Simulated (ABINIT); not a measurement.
## PbI2 (P-3m1): G0W0 in ABINIT against the bands in the self-energy

Aim: move the bands in the self-energy of a G0W0 run on PbI2 (P-3m1) over a wide range.

Calculated with ABINIT 10.8.3; PBE and many-body steps on it, plane waves.

## (1) Set-up

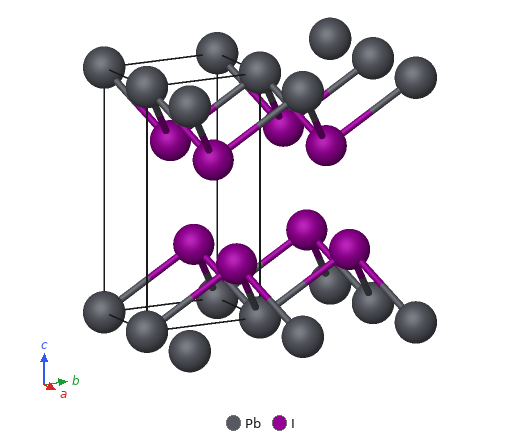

Start, viewed slightly off an axis; lead dark grey, iodine purple. 2×2×1 cells are drawn. Bonds to atoms that aren't drawn are left out. Some periodic images of atoms are drawn too.

The cell and positions come from the Crystallography Open Database and are kept as given unless a step says otherwise. Spin-orbit coupling is left out unless a step names it.

## (2) Screening, 3×3×2 mesh, 388 bands, screening to 217.7 eV

This step: ABINIT 10.8.3; RPA screening on PBE, plane waves, norm-conserving pseudopotentials.

The RPA dielectric matrix is built and inverted for each q.

Contents of run.abi:

```
acell 3*1.0 Angstrom
rprim 
  4.554999999978 0.000000000005 0.000000000000
  -2.277499999993 3.944745714217 0.000000000000
  0.000000000000 0.000000000000 6.977000000000
ntypat 2
znucl 82 53
natom 3
typat 1 2 2
xred 
  0.000000000000 0.000000000000 0.000000000000
  0.333333333333 0.666666666667 0.265000000000
  0.666666666667 0.333333333333 0.735000000000
pp_dirpath "pseudos"
pseudos "Pb.upf, I.upf"
ecut 31
ngkpt 3 3 2
nshiftk 1
shiftk 0 0 0
kptopt 1
chksymbreak 0
istwfk *1
occopt 1
irdwfk 1
optdriver 3
nband 388
ecuteps 8
inclvkb 2
awtr 1
symchi 1
indata_prefix "in"
outdata_prefix "out"
tmpdata_prefix "tmp"
```

Command:

```sh
OMP_NUM_THREADS=1 mpirun -n 4 abinit run.abi > log
```

Output:

```text
.Version 10.8.3 of ABINIT. v10.8.2 released Aug 2026.

 Symmetries : space group P-3 m 1 (#164); Bravais hP (primitive hexag.)
[... echo of the input left out ...]
== DATASET  1 ==================================================================
-   mpi_nproc: 4, omp_nthreads: 1 (-1 if OMP is not activated)

--- !DatasetInfo
iteration_state: {dtset: 1, }
dimensions: {natom: 3, nkpt: 6, mband: 388, nsppol: 1, nspinor: 1, nspden: 1, mpw: 7018, }
cutoff_energies: {ecut:  31.0, pawecutdg:  -1.0, }
electrons: {nelect:   2.80000000E+01, charge:   0.00000000E+00, occopt:   1.00000000E+00, tsmear:   1.00000000E-02, }

 SCREENING: Calculation of the susceptibility and dielectric matrices

 Based on a program developped by R.W. Godby, V. Olevano, G. Onida, and L. Reining.
 Incorporated in ABINIT by V. Olevano, G.-M. Rignanese, and M. Torrent.
.Using double precision arithmetic ; gwpc =  8

[... cell and pseudopotentials left out ...]
--------------------------------------------------------------------------------

 ==== K-mesh for the wavefunctions ====
 Number of points in the irreducible wedge :     6
[... list of points left out ...]
 Together with 12 symmetry operations and time-reversal symmetry
 yields    18 points in the full Brillouin Zone.

 ==== Q-mesh for the screening function ====
 Number of points in the irreducible wedge :     6
[... list of points left out ...]
 Together with 12 symmetry operations and time-reversal symmetry
 yields    18 points in the full Brillouin Zone.

 setmesh: FFT mesh size selected  =    30x   30x   50
          total number of points  =        45000

 vcoul_init : cutoff-mode = AUXILIARY_FUNCTION
 q-points for optical limit:   1
     1)      0.000010    0.000020    0.000030

- screening: taking advantage of time-reversal symmetry
- Maximum band index for partially occupied states nbvw = 14
- Remaining bands to be divided among processors   nbcw = 374
- Number of bands treated by each node ~93

 Number of electrons calculated from density =   28.0000; Expected =   28.0000
 average of density, n =  0.033097
 r_s =    1.9322
 omega_plasma =   17.5488 [eV]

 calculating chi0 at frequencies [eV] :
  1    0.000000E+00    0.000000E+00
  2    0.000000E+00    1.754883E+01

--------------------------------------------------------------------------------
  q-point number  1        q = ( 0.000000, 0.000000, 0.000000) [r.l.u.]
--------------------------------------------------------------------------------
[... chi0 elements left out ...]
 For q-point:  0.000010 0.000020 0.000030
  dielectric constant =   6.1394
  dielectric constant without local fields =   7.6829

  Average fulfillment of the sum rule on Im[epsilon] for q-point    1 :    125.79  [%]
[... wings left out ...]
  q-point number  2        q = ( 0.333333, 0.000000, 0.000000) [r.l.u.]
--------------------------------------------------------------------------------
[... chi0 elements left out ...]
  Average fulfillment of the sum rule on Im[epsilon] for q-point    2 :    133.50  [%]

 [... 4 further q-points ...]
```

Elapsed: 5.5 min, on 4 MPI ranks of Arm Neoverse V1, shared host; peak memory 2.5 GiB; 22 min of CPU time.

Numbers from this step:

```yaml
eps_infinity_with_local_fields_on_this_mesh_along_the_program_s_q_direction: 6.139
the_same_without_local_fields: 7.683
plasma_frequency: 17.55 eV
plane_waves_in_the_screening_matrix: 929
```

Local fields lower ε∞ by 20 %. On a Γ-centred mesh this coarse the value itself is usually too large, while a short band sum pulls it down.

## (3) 22 bands

This step: G0W0 on PBE, plane waves, norm-conserving pseudopotentials.

Edit run.abi of step 2 so:

```diff
@@ -24,8 +24,17 @@
 irdwfk 1
-optdriver 3
-nband 388
+optdriver 4
+nband 22
+gwcalctyp 0
+ecutsigx 31
+symsigma 1
+nkptgw 2
+kptgw 
+  0.0000000000 0.0000000000 0.5000000000
+  0.0000000000 0.0000000000 0.0000000000
+bdgw 
+  12 17
+  12 17
 ecuteps 8
-inclvkb 2
-awtr 1
-symchi 1
+irdscr 1
+ppmodel 1
 indata_prefix "in"
```

Output:

```text
.Version 10.8.3 of ABINIT. v10.8.2 released Aug 2026.

 Symmetries : space group P-3 m 1 (#164); Bravais hP (primitive hexag.)
[... echo of the input left out ...]
== DATASET  1 ==================================================================
-   mpi_nproc: 4, omp_nthreads: 1 (-1 if OMP is not activated)

--- !DatasetInfo
iteration_state: {dtset: 1, }
dimensions: {natom: 3, nkpt: 6, mband: 22, nsppol: 1, nspinor: 1, nspden: 1, mpw: 7018, }
cutoff_energies: {ecut:  31.0, pawecutdg:  -1.0, }
electrons: {nelect:   2.80000000E+01, charge:   0.00000000E+00, occopt:   1.00000000E+00, tsmear:   1.00000000E-02, }

 SIGMA: Calculation of the GW corrections

 Based on a program developped by R.W. Godby, V. Olevano, G. Onida, and L. Reining.
 Incorporated in ABINIT by V. Olevano, G.-M. Rignanese, and M. Torrent.
.Using double precision arithmetic ; gwpc =  8

[... cell and pseudopotentials left out ...]
--------------------------------------------------------------------------------

 ==== K-mesh for the wavefunctions ====
 Number of points in the irreducible wedge :     6
[... list of points left out ...]
 Together with 12 symmetry operations and time-reversal symmetry
 yields    18 points in the full Brillouin Zone.

 ==== Q-mesh for screening function ====
 Number of points in the irreducible wedge :     6
[... list of points left out ...]
 Together with 12 symmetry operations and time-reversal symmetry
 yields    18 points in the full Brillouin Zone.

 vcoul_init : cutoff-mode = AUXILIARY_FUNCTION
 q-points for optical limit:   1
     1)      0.000010    0.000020    0.000030
 setmesh: FFT mesh size selected  =    40x   40x   72
          total number of points  =       115200

 Number of electrons calculated from density =   28.0000; Expected =   28.0000
 average of density, n =  0.033097
 r_s =    1.9322
 omega_plasma =   17.5488 [eV]

 === KS Band Gaps ===
  >>>> For spin  1
   Minimum direct gap =   2.2206 [eV], located at k-point      :   0.0000  0.0000  0.5000
   Fundamental gap    =   2.2206 [eV], Top of valence bands at :   0.0000  0.0000  0.5000
                                       Bottom of conduction at :   0.0000  0.0000  0.5000
 SIGMA fundamental parameters:
 PLASMON POLE MODEL  1
 number of plane-waves for SigmaX                 6957
 number of plane-waves for SigmaC and W            929
 number of plane-waves for wavefunctions          6957
 number of bands                                    22
 number of independent spin polarizations            1
 number of spinorial components                      1
 number of k-points in IBZ                           6
 number of q-points in IBZ                           6
 number of symmetry operations                      12
 number of k-points in BZ                           18
 number of q-points in BZ                           18
 number of frequencies for dSigma/dE                 9
 frequency step for dSigma/dE [eV]                0.25
 number of omega for Sigma on real axis              0
 max omega for Sigma on real axis  [eV]           0.00
 zcut for avoiding poles [eV]                     0.10

 EPSILON^-1 parameters (SCR file):
 dimension of the eps^-1 matrix on file            929
 dimension of the eps^-1 matrix used               929
 number of plane-waves for wavefunctions          6957
 number of bands                                   388
 number of q-points in IBZ                           6
 number of frequencies                               2
 number of real frequencies                          1
 number of imag frequencies                          1

 matrix elements of self-energy operator (all in [eV])

 Perturbative Calculation

--- !SelfEnergy_ee
iteration_state: {dtset: 1, }
kpoint     : [   0.000,    0.000,    0.500, ]
spin       : 1
KS_gap     :    2.221
QP_gap     :    2.578
Delta_QP_KS:    0.357
data: !SigmaeeData |
     Band     E0 <VxcDFT>   SigX SigC(E0)      Z dSigC/dE  Sig(E)    E-E0       E
       12   0.543 -11.450 -14.019   3.453   0.801  -0.248 -10.742   0.708   1.252
       13   0.543 -11.450 -14.019   3.453   0.801  -0.248 -10.742   0.708   1.252
       14   1.299 -11.859 -13.771   2.905   0.810  -0.234 -11.054   0.805   2.104
       15   3.520  -8.922  -5.802  -1.720   0.831  -0.204  -7.759   1.163   4.682
       16   4.474 -10.002  -6.950  -1.239   0.831  -0.204  -8.496   1.506   5.980
       17   4.474 -10.002  -6.950  -1.239   0.831  -0.204  -8.496   1.506   5.980

--- !SelfEnergy_ee
iteration_state: {dtset: 1, }
kpoint     : [   0.000,    0.000,    0.000, ]
spin       : 1
KS_gap     :    3.170
QP_gap     :    3.760
Delta_QP_KS:    0.590
data: !SigmaeeData |
     Band     E0 <VxcDFT>   SigX SigC(E0)      Z dSigC/dE  Sig(E)    E-E0       E
[...]
15   3.762  -9.089  -5.925  -1.624   0.829  -0.206  -7.812   1.277   5.039
       16   4.664 -10.191  -7.064  -1.264   0.828  -0.208  -8.649   1.542   6.206
       17   4.664 -10.191  -7.064  -1.264   0.828  -0.208  -8.649   1.542   6.206

== END DATASET(S) ==============================================================
================================================================================

 -outvars: echo values of variables after computation  --------
           etotal      0.0000000000E+00
            nband          22
             nkpt           6
          spgroup         164
 [... the other variables as echoed above ...]

 Calculation completed.
```

Wall time 21 s (4 MPI ranks); peak memory 1.8 GiB.

Numbers from this step:

```
G0W0 gap on the points computed              : 2.578 eV
starting gap on the mesh                     : 2.221 eV
k of the valence top                         : 0, 0, 0.5
k of the conduction bottom                   : 0, 0, 0.5
Z at the valence top                         : 0.81
Z at the conduction bottom                   : 0.831
least direct G0W0 gap on the computed points : 2.578 eV
```

## (4) 25 bands

Edit run.abi of step 3 so:

```diff
@@ -25,3 +25,3 @@
 optdriver 4
-nband 22
+nband 25
 gwcalctyp 0
```

Output:

```text
.Version 10.8.3 of ABINIT. v10.8.2 released Aug 2026.

 Symmetries : space group P-3 m 1 (#164); Bravais hP (primitive hexag.)
[... echo of the input left out ...]
== DATASET  1 ==================================================================
-   mpi_nproc: 4, omp_nthreads: 1 (-1 if OMP is not activated)

--- !DatasetInfo
iteration_state: {dtset: 1, }
dimensions: {natom: 3, nkpt: 6, mband: 25, nsppol: 1, nspinor: 1, nspden: 1, mpw: 7018, }
cutoff_energies: {ecut:  31.0, pawecutdg:  -1.0, }
electrons: {nelect:   2.80000000E+01, charge:   0.00000000E+00, occopt:   1.00000000E+00, tsmear:   1.00000000E-02, }

 SIGMA: Calculation of the GW corrections

 Based on a program developped by R.W. Godby, V. Olevano, G. Onida, and L. Reining.
 Incorporated in ABINIT by V. Olevano, G.-M. Rignanese, and M. Torrent.
.Using double precision arithmetic ; gwpc =  8

[... cell and pseudopotentials left out ...]
--------------------------------------------------------------------------------

 ==== K-mesh for the wavefunctions ====
 Number of points in the irreducible wedge :     6
[... list of points left out ...]
 Together with 12 symmetry operations and time-reversal symmetry
 yields    18 points in the full Brillouin Zone.

 ==== Q-mesh for screening function ====
 Number of points in the irreducible wedge :     6
[... list of points left out ...]
 Together with 12 symmetry operations and time-reversal symmetry
 yields    18 points in the full Brillouin Zone.

 vcoul_init : cutoff-mode = AUXILIARY_FUNCTION
 q-points for optical limit:   1
     1)      0.000010    0.000020    0.000030
 setmesh: FFT mesh size selected  =    40x   40x   72
          total number of points  =       115200

 Number of electrons calculated from density =   28.0000; Expected =   28.0000
[...]
number of omega for Sigma on real axis              0
 max omega for Sigma on real axis  [eV]           0.00
 zcut for avoiding poles [eV]                     0.10

 EPSILON^-1 parameters (SCR file):
 dimension of the eps^-1 matrix on file            929
 dimension of the eps^-1 matrix used               929
 number of plane-waves for wavefunctions          6957
 number of bands                                   388
 number of q-points in IBZ                           6
 number of frequencies                               2
 number of real frequencies                          1
 number of imag frequencies                          1

 matrix elements of self-energy operator (all in [eV])

 Perturbative Calculation

--- !SelfEnergy_ee
iteration_state: {dtset: 1, }
kpoint     : [   0.000,    0.000,    0.500, ]
spin       : 1
KS_gap     :    2.221
QP_gap     :    2.609
Delta_QP_KS:    0.388
data: !SigmaeeData |
     Band     E0 <VxcDFT>   SigX SigC(E0)      Z dSigC/dE  Sig(E)    E-E0       E
       12   0.543 -11.450 -14.019   3.264   0.797  -0.254 -10.896   0.554   1.098
       13   0.543 -11.450 -14.019   3.264   0.797  -0.254 -10.896   0.554   1.098
       14   1.299 -11.859 -13.771   2.739   0.807  -0.239 -11.191   0.668   1.967
[...]
--- !SelfEnergy_ee
iteration_state: {dtset: 1, }
kpoint     : [   0.000,    0.000,    0.000, ]
spin       : 1
KS_gap     :    3.170
QP_gap     :    3.765
Delta_QP_KS:    0.595
data: !SigmaeeData |
     Band     E0 <VxcDFT>   SigX SigC(E0)      Z dSigC/dE  Sig(E)    E-E0       E
[...]
16   4.664 -10.191  -7.064  -1.463   0.823  -0.216  -8.822   1.369   6.033
       17   4.664 -10.191  -7.064  -1.463   0.823  -0.216  -8.822   1.369   6.033

== END DATASET(S) ==============================================================
================================================================================

 -outvars: echo values of variables after computation  --------
           etotal      0.0000000000E+00
            nband          25
             nkpt           6
          spgroup         164
 [... the other variables as echoed above ...]

 Calculation completed.
```

Elapsed: 23 s, on 4 MPI ranks; peak memory 1.9 GiB; 93 s of CPU time.

Numbers from this step:

- G0W0 gap on the points computed: 2.609 eV
- starting gap on the mesh: 2.221 eV
- k of the valence top: 0, 0, 0.5
- k of the conduction bottom: 0, 0, 0.5
- Z at the valence top: 0.807
- Z at the conduction bottom: 0.827
- least direct G0W0 gap on the computed points: 2.609 eV

## (5) 47 bands

Edit run.abi of step 4 so:

```diff
@@ -25,3 +25,3 @@
 optdriver 4
-nband 25
+nband 47
 gwcalctyp 0
```

Output:

```text
.Version 10.8.3 of ABINIT. v10.8.2 released Aug 2026.

 Symmetries : space group P-3 m 1 (#164); Bravais hP (primitive hexag.)
[... echo of the input left out ...]
== DATASET  1 ==================================================================
-   mpi_nproc: 4, omp_nthreads: 1 (-1 if OMP is not activated)

--- !DatasetInfo
iteration_state: {dtset: 1, }
dimensions: {natom: 3, nkpt: 6, mband: 47, nsppol: 1, nspinor: 1, nspden: 1, mpw: 7018, }
cutoff_energies: {ecut:  31.0, pawecutdg:  -1.0, }
electrons: {nelect:   2.80000000E+01, charge:   0.00000000E+00, occopt:   1.00000000E+00, tsmear:   1.00000000E-02, }

 SIGMA: Calculation of the GW corrections

 Based on a program developped by R.W. Godby, V. Olevano, G. Onida, and L. Reining.
 Incorporated in ABINIT by V. Olevano, G.-M. Rignanese, and M. Torrent.
.Using double precision arithmetic ; gwpc =  8

[... cell and pseudopotentials left out ...]
--------------------------------------------------------------------------------

 ==== K-mesh for the wavefunctions ====
 Number of points in the irreducible wedge :     6
[... list of points left out ...]
 Together with 12 symmetry operations and time-reversal symmetry
 yields    18 points in the full Brillouin Zone.

 ==== Q-mesh for screening function ====
 Number of points in the irreducible wedge :     6
[... list of points left out ...]
 Together with 12 symmetry operations and time-reversal symmetry
 yields    18 points in the full Brillouin Zone.

 vcoul_init : cutoff-mode = AUXILIARY_FUNCTION
 q-points for optical limit:   1
     1)      0.000010    0.000020    0.000030
 setmesh: FFT mesh size selected  =    40x   40x   72
          total number of points  =       115200

 Number of electrons calculated from density =   28.0000; Expected =   28.0000
[...]
number of omega for Sigma on real axis              0
 max omega for Sigma on real axis  [eV]           0.00
 zcut for avoiding poles [eV]                     0.10

 EPSILON^-1 parameters (SCR file):
 dimension of the eps^-1 matrix on file            929
 dimension of the eps^-1 matrix used               929
 number of plane-waves for wavefunctions          6957
 number of bands                                   388
 number of q-points in IBZ                           6
 number of frequencies                               2
 number of real frequencies                          1
 number of imag frequencies                          1

 matrix elements of self-energy operator (all in [eV])

 Perturbative Calculation

--- !SelfEnergy_ee
iteration_state: {dtset: 1, }
kpoint     : [   0.000,    0.000,    0.500, ]
spin       : 1
KS_gap     :    2.221
QP_gap     :    2.697
Delta_QP_KS:    0.477
data: !SigmaeeData |
     Band     E0 <VxcDFT>   SigX SigC(E0)      Z dSigC/dE  Sig(E)    E-E0       E
       12   0.543 -11.450 -14.019   2.558   0.786  -0.272 -11.459  -0.009   0.534
       13   0.543 -11.450 -14.019   2.558   0.786  -0.272 -11.459  -0.009   0.534
       14   1.299 -11.859 -13.771   2.018   0.795  -0.258 -11.774   0.085   1.384
[...]
--- !SelfEnergy_ee
iteration_state: {dtset: 1, }
kpoint     : [   0.000,    0.000,    0.000, ]
spin       : 1
KS_gap     :    3.170
QP_gap     :    3.819
Delta_QP_KS:    0.649
data: !SigmaeeData |
     Band     E0 <VxcDFT>   SigX SigC(E0)      Z dSigC/dE  Sig(E)    E-E0       E
[...]
16   4.664 -10.191  -7.064  -2.236   0.807  -0.239  -9.472   0.719   5.383
       17   4.664 -10.191  -7.064  -2.236   0.807  -0.239  -9.472   0.719   5.383

== END DATASET(S) ==============================================================
================================================================================

 -outvars: echo values of variables after computation  --------
           etotal      0.0000000000E+00
            nband          47
             nkpt           6
          spgroup         164
 [... the other variables as echoed above ...]

 Calculation completed.
```

The job ended after 39 s (4 MPI ranks; peak memory 2 GiB).

This step gave:

* G0W0 gap on the points computed: 2.697 eV
* starting gap on the mesh: 2.221 eV
* k of the valence top: 0, 0, 0.5
* k of the conduction bottom: 0, 0, 0.5
* Z at the valence top: 0.795
* Z at the conduction bottom: 0.816
* least direct G0W0 gap on the computed points: 2.697 eV

(Continued in part 2 of 2.)

[Paths, hosts, dates, memory and timing lines, banners, echoed tables and standing remarks are left out of the program output.]

[Logs are printed without paths, hosts, clocks, repeated set-up lines and the standing remarks that a program may print on its own settings, such as how far it seeks lower states.]

[Runs of the session that timed out or met a known fault of the program may be left out.]

[Hosts, paths, dates, database ids (printed as entryN), source tags and the programs' standing remarks are cut or masked in the printed files.]

[G0W0 gaps are taken among the corrected bands and points alone; a level outside them can change the order at an edge.]

[Where the unnamed code stands beside ABINIT at settings called matched, ABINIT's density can come from a denser mesh and the files from another edition; pairs whose starting gaps differed by over 0.03 eV were left out, so agreement reads better than it is.]
